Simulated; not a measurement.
**Run report: AlInSb$_{2}$, single-point calculation**

- system: AlInSb$_{2}$ (Pm, 8 atoms in the cell)
- method: DFT LDA, scalar-relativistic, plane waves, PAW, no spin polarisation

The structure derives from a Materials Project entry. It belongs to a series of runs on one base structure; here: the crystal above the cut slid by 0.3 of the vector 1 a1 + 0 a2 (4.506 Å). Figures and captions count atoms from 1; the log counts them from 0 in places.

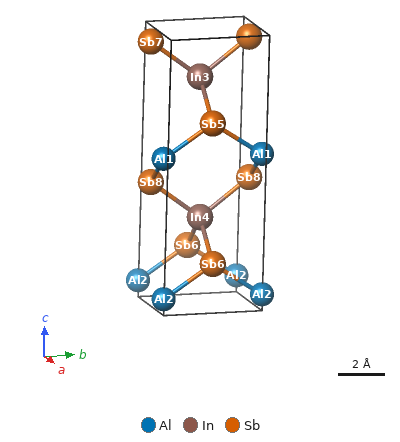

Fig. 1: The structure (ball-and-stick view of the cell of the calculation, seen slightly off an axis; atoms are numbered from 1 in the order of the input). An atom can appear more than once, as a periodic image. Near neighbours in the periodic cell (some may lie outside the picture): Al has 4 Sb at 2.70 Å; Al has 3 Sb at 1.73 to 2.70 Å; In has 4 Sb at 2.82 Å; Sb has 2 Al at 2.70 Å and 2 In at 2.82 Å; Sb has 1 Al at 1.73 Å and 2 In at 2.82 Å.

**Input file**
```yaml
crystal:
  lattice:
    - [-4.50616554, 0.0, 0.0]
    - [0.0, -4.50616554, 0.0]
    - [-1.351849662, 0.0, 12.69764598]
  atoms:
    - { symbol: Al, position: [-0.167505, 0.0, 0.55835] }
    - { symbol: Al, position: [-0.017505, 0.0, 0.05835] }
    - { symbol: In, position: [0.257495, 0.5, 0.80835] }
    - { symbol: In, position: [0.407495, 0.5, 0.30835] }
    - { symbol: Sb, position: [-0.2025098055, 0.5, 0.675032685] }
    - { symbol: Sb, position: [-0.0525098055, 0.5, 0.175032685] }
    - { symbol: Sb, position: [0.2174998055, 0.0, 0.941667315] }
    - { symbol: Sb, position: [0.3674998055, 0.0, 0.441667315] }
basis:
  ecutwfc: 420
kpoints:
  mp_grid: { grid: [7, 7, 3] }
hamiltonian:
  xc: lda
scf:
  occupations: { method: gaussian, width: 0.03 }
output:
  forces: true
  stress: true
  eigenvalues: true
  write_density: true
  write_potential: true
  elf: true
  volumetric_format: npy
```

Launched with:
```bash
dft run input.yaml --threads 2 --pin off --max-ram 5120MiB --backend cpu --events-out ev --progress --plain --runs-dir out
```

**What the program printed**
```
Engine: dft, aarch64-unknown-linux-gnu
Pseudopotentials: kind: paw
Pseudopotential: Al, paw, valence charge 3, recommended cutoff 420 eV (normal), Al.paw
Pseudopotential: In, paw, valence charge 13, recommended cutoff 420 eV (normal), In.paw
Pseudopotential: Sb, paw, valence charge 15, recommended cutoff 420 eV (normal), Sb.paw
Functional definition: SPW92
  exchange = slater_x
  correlation = pw_c
Crystal: 8 atoms, lattice volume = 257.832 Å³
Basis set: ecut = 420 eV, 5051 PW (Γ)
Bands: 56, of which v1, the nominal top of the filled ones, is band 46 counted from 1 (45 counted from 0)
Symmetry: 2 space group operations
Space group: Pm (ITA 6), of the structure as read, at distance tolerance 6.4e-5 Å
k-points: 44 of 147 (time reversal used)
Non-local potential: Al, projectors of the file, l = 0: 2, l = 1: 2, l = 2: 1
Non-local potential: In, projectors of the file, l = 0: 2, l = 1: 2, l = 2: 2, l = 3: 2
Non-local potential: Sb, projectors of the file, l = 0: 2, l = 1: 2, l = 2: 2, l = 3: 2
PAW form: soft (Blöchl's): semilocal exchange-correlation on the pseudo side does not see the compensation charge
PAW frozen core: Al, regenerated for the run's functional, and the local potential with it (the file was generated under x = pbe(κ = 0.804, μ = 0.2195149727645171), c = pbe(β = 0.06672455060314922))
PAW frozen core: In, regenerated for the run's functional, and the local potential with it (the file was generated under x = pbe(κ = 0.804, μ = 0.2195149727645171), c = pbe(β = 0.06672455060314922))
PAW frozen core: Sb, regenerated for the run's functional, and the local potential with it (the file was generated under x = pbe(κ = 0.804, μ = 0.2195149727645171), c = pbe(β = 0.06672455060314922))
PAW one-centre angular grid: Al, 110 points (default); XC on 64 Gauss nodes
PAW one-centre angular grid: In, 590 points (default); XC on 64 Gauss nodes
PAW one-centre angular grid: Sb, 590 points (default); XC on 64 Gauss nodes
Initial density: superposition of atomic densities (neutral atoms: chi_scale 0, normalization atom), corrected by the library's trained network
Initial wavefunctions: pseudopotential atomic-orbital guess
Functional: x = slater, c = lda
SCF iter   1: F=—  HF=-37275.541822 eV  |F-HF|=—  |Δ(HF+E_count)|=         —  Δρ=6.34e-3  dr2=6.82e-2  ethr=1.77e-3  ⟨swp⟩=7.8  Hψ=11124  notcnv=0  defer=11
preconditioner: auto → Resta (q_TF=auto, 2.298 Å⁻¹)  ε∞=3.2  [insulator: Δε(μ)=0.382 eV  Ē_g=11.259 eV  σ=0.030 eV  W_gap=1.00  n_scr=56 (ndim 8)  ℏωp=16.7 eV  f_vac=0.069  D(μ)=0.00/eV (n_scr^D=0)  ε∞_Penn≈3.2]
SCF iter   2: F=—  HF=-37275.525197 eV  |F-HF|=—  |Δ(HF+E_count)|=   1.66e-2  Δρ=2.73e-3  dr2=1.26e-2  ethr=7.41e-5  ⟨swp⟩=2.3  Hψ=4586  notcnv=0  defer=178
SCF iter   3: F=—  HF=-37275.523001 eV  |F-HF|=—  |Δ(HF+E_count)|=   2.20e-3  Δρ=5.92e-4  dr2=2.52e-3  ethr=1.37e-5  ⟨swp⟩=3.0  Hψ=4429  notcnv=0  defer=178
SCF iter   4: F=—  HF=-37275.522783 eV  |F-HF|=—  |Δ(HF+E_count)|=   2.18e-4  Δρ=2.45e-4  dr2=3.93e-4  ethr=2.74e-6  ⟨swp⟩=2.0  Hψ=2642  notcnv=0  defer=178
SCF iter   5: F=—  HF=-37275.522779 eV  |F-HF|=—  |Δ(HF+E_count)|=   3.92e-6  Δρ=7.66e-5  dr2=3.63e-5  ethr=4.27e-7  ⟨swp⟩=2.0  Hψ=2552  notcnv=0  defer=178
SCF iter   6: F=—  HF=-37275.522753 eV  |F-HF|=—  |Δ(HF+E_count)|=   2.61e-5  Δρ=3.00e-5  dr2=9.53e-6  ethr=3.95e-8  ⟨swp⟩=2.0  Hψ=2821  notcnv=0  defer=178
SCF iter   7: F=—  HF=-37275.522754 eV  |F-HF|=—  |Δ(HF+E_count)|=   2.34e-7  Δρ=1.12e-5  dr2=1.26e-6  ethr=1.04e-8  ⟨swp⟩=2.0  Hψ=2652  notcnv=0  defer=178
SCF iter   8: F=-37275.522754 eV  HF=-37275.522754 eV  |F-HF|=1.66e-8  |Δ(HF+E_count)|=   4.13e-8  Δρ=3.67e-6  dr2=5.55e-8  ethr=1.09e-10  ⟨swp⟩=15.5  Hψ=20190  notcnv=0
SCF 1 converged in 8 iterations: F = -37275.522754 eV  dr2 = 5.55e-8
  greatest PAW one-centre occupation: 1.005 electrons in one spin orbital (limit 2), on the Sb atom at site 6 (counted from 0), in its partial waves of l = 2
SCF converged after 8 iterations
Free energy (F): -37275.522754 eV
Harris-Foulkes:  -37275.522754 eV  (|F-HF|=1.66e-8)
Internal energy: -37275.522754 eV  (E = F + TS)
E sigma→0 (E₀):  -37275.522754 eV
Fermi energy:    6.409773 eV
--- Per-component energies (eV) ---
  E_band       = -998.183434
  E_kinetic    = 1376.644574
  E_local      = -10810.325177  (includes V_loc(G=0)·N_el)
  E_nonlocal   = 2236.739558
  E_hartree    = 4728.166041
  E_xc         = -1058.252034
  E_vxc        = -651.186052  (∫ρ·V_xc dr)
  E_paw        = -26630.651572  (= ΣΔE_a)
  E_vpaw       = -2606.398530  (= ΣTr[D̂ρ^β])
  E_aug_tail   = 0.000032  (compensation charges beyond the density's cutoff)
  E_ewald      = -7120.759976
  E_core_change = 2.915800  (= ΣΔE_core)
  E_smearing   = -0.000000  (= −TS)
  E_closure    = 0.000000  (closes the sum)
  Σ components = -37275.522754   (vs F -37275.522754, Δ=0.00e0)
--- Forces (eV/Å), atoms counted from 1 ---
  atom   1  Al    -0.02722189    -0.00000000    -0.00748256
  atom   2  Al    15.42863238     0.00000000    25.97749869
  atom   3  In    -0.10808271    -0.00000000    -0.14094361
  atom   4  In    -0.08177425     0.00000000     0.04987897
  atom   5  Sb     0.01042967     0.00000000     0.06811647
  atom   6  Sb     0.38830253     0.00000000     0.28302236
  atom   7  Sb   -15.66648225    -0.00000000   -26.18737008
  atom   8  Sb     0.05619004    -0.00000000    -0.04273095
  max |Σ_I F_I| component: 1.07e-5 eV/Å
--- Stress (GPa, compression-positive) ---
        7.202336       0.000000      15.008555
        0.000000      -2.184042       0.000000
       15.008555       0.000000      22.661911
  P = ⅓ Tr σ = 9.2267 GPa (92.267 kbar)
--- Band table (eV; the first three rows and the last of 44) ---
  k-point 0: bands = ["-23.4187", "-23.0235", "-22.9490", "-22.4608", "-22.4579", "-22.1084", "-22.1027", "-22.0926", "-22.0824", "-22.0809", "-22.0791", "-22.0772", "-22.0681", "-22.0593", "-22.0582", "-22.0550", "-22.0543", "-22.0398", "-22.0294", "-22.0281", "-8.2626", "-8.2098", "-8.1976", "-8.1709", "-8.1542", "-8.1341", "-8.1103", "-8.1093", "-8.0581", "-8.0446", "-4.8622", "-4.0374", "-3.6967", "-2.6474", "0.3867", "2.2766", "3.0808", "3.6444", "4.1726", "4.4213", "4.5548", "4.9616", "5.4863", "5.8164", "6.0643", "6.2209", "6.5987", "7.4651", "7.5633", "7.7815", "8.1029", "8.5909", "9.0255", "9.1561", "9.3678", "9.9902"]
  k-point 1: bands = ["-23.4187", "-23.0236", "-22.9490", "-22.4608", "-22.4579", "-22.1084", "-22.1027", "-22.0926", "-22.0824", "-22.0809", "-22.0791", "-22.0772", "-22.0681", "-22.0593", "-22.0582", "-22.0550", "-22.0543", "-22.0398", "-22.0294", "-22.0281", "-8.2626", "-8.2098", "-8.1976", "-8.1710", "-8.1542", "-8.1341", "-8.1103", "-8.1093", "-8.0581", "-8.0446", "-4.8390", "-4.2065", "-3.3915", "-2.8533", "0.7059", "1.5861", "3.6843", "3.8704", "4.1208", "4.2359", "4.7558", "4.9810", "5.2956", "5.3087", "5.9386", "6.1041", "7.1979", "7.4794", "7.5782", "7.8152", "8.2202", "8.6228", "8.8617", "9.0998", "9.4272", "10.0958"]
  k-point 2: bands = ["-23.4186", "-23.0237", "-22.9490", "-22.4605", "-22.4580", "-22.1083", "-22.1024", "-22.0927", "-22.0820", "-22.0811", "-22.0792", "-22.0768", "-22.0681", "-22.0593", "-22.0581", "-22.0551", "-22.0541", "-22.0400", "-22.0290", "-22.0282", "-8.2603", "-8.2146", "-8.1972", "-8.1673", "-8.1531", "-8.1357", "-8.1160", "-8.1087", "-8.0568", "-8.0462", "-4.7541", "-3.9387", "-3.6117", "-2.6542", "0.4581", "1.8966", "2.6480", "3.2559", "4.2546", "4.3758", "4.5986", "4.7565", "4.9245", "5.4547", "5.7716", "5.8558", "7.5817", "7.6849", "7.8948", "8.2751", "8.5946", "9.0307", "9.2501", "9.3917", "9.7250", "9.9766"]
  k-point 43: bands = ["-23.4184", "-23.0243", "-22.9477", "-22.4587", "-22.4583", "-22.1089", "-22.0992", "-22.0935", "-22.0817", "-22.0802", "-22.0801", "-22.0737", "-22.0687", "-22.0599", "-22.0561", "-22.0561", "-22.0509", "-22.0408", "-22.0292", "-22.0270", "-8.2615", "-8.2429", "-8.1747", "-8.1573", "-8.1552", "-8.1517", "-8.1434", "-8.0826", "-8.0626", "-8.0481", "-3.8949", "-2.6929", "-2.6189", "-2.5615", "0.4249", "0.6593", "0.8453", "1.6171", "2.8673", "3.3744", "3.4820", "3.7093", "3.9938", "4.0809", "4.2409", "4.5890", "7.3292", "7.7665", "8.0082", "8.3356", "8.6533", "8.9526", "9.6558", "10.4858", "11.0325", "11.8434"]
```

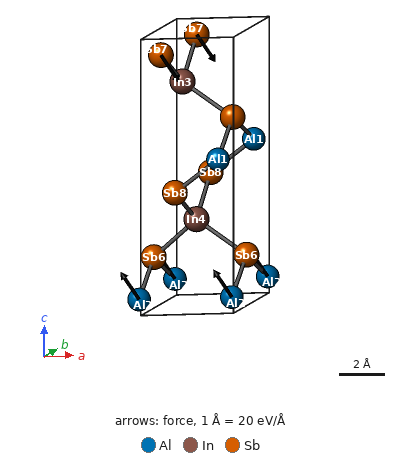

Fig. 2: Forces on the atoms as black arrows (ball-and-stick view of the cell of the calculation, seen slightly off an axis; atoms are numbered from 1 in the order of the input); the smallest are left out. The largest act on Sb7 (30.52 eV/Å); Al2 (30.21 eV/Å). The geometry is not a stationary point of this energy.

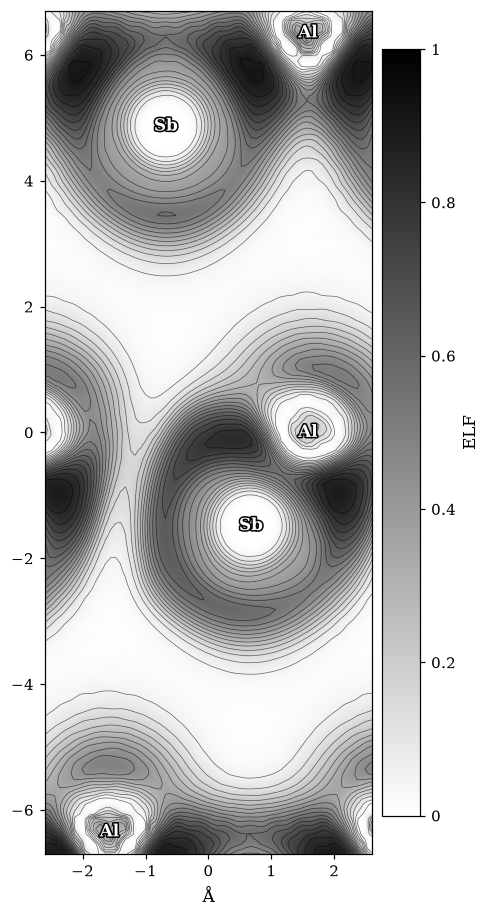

Fig. 3: Electron localisation function on the (010) plane of the conventional cell. The section cuts through Al and Sb sites. Al–Sb (1.73 Å): the ELF is about 0.50 at the midpoint. The fields are those of the smooth PAW valence density.

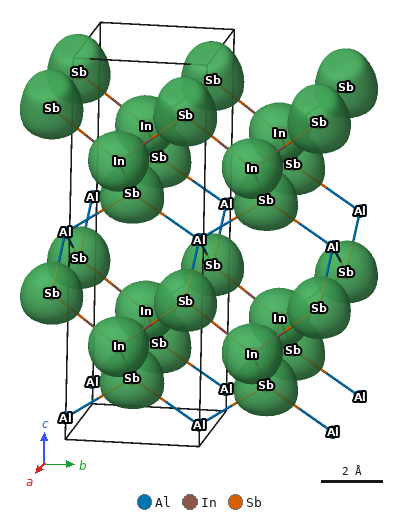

Fig. 4: Isosurface of the valence electron density at 0.5 e/Å³ (green), seen slightly off an axis. Sticks mark near contacts. The outline is the cell set on symmetry axes. At this value the density breaks into separate islands; it holds about 70 % of the electrons treated as valence (semicore included). It is pinched off along the In–Sb (2.82 Å) contacts. On the grid the lowest density along these lines, outside the cores, is 1.1 e/Å³ (Al–Sb, 1.73 Å) and 0.35 e/Å³ (In–Sb, 2.82 Å).

**Key numbers**

- outcome: converged
- space group (tolerance 0.01 Å): Pm (6)
- electrons treated: 92
- free energy: −37275.5228 eV
- Fermi energy: 6.410 eV
- gap on the k-point mesh: 0.38 eV
- pressure: 9.23 GPa
- largest force (length of the vector): 30.516 eV/Å
- hardware: 2 threads of Arm Neoverse V2, 24 GiB of memory available, shared host
- wall time: 38 s (CPU time 75 s)
- peak memory: 0.74 GiB
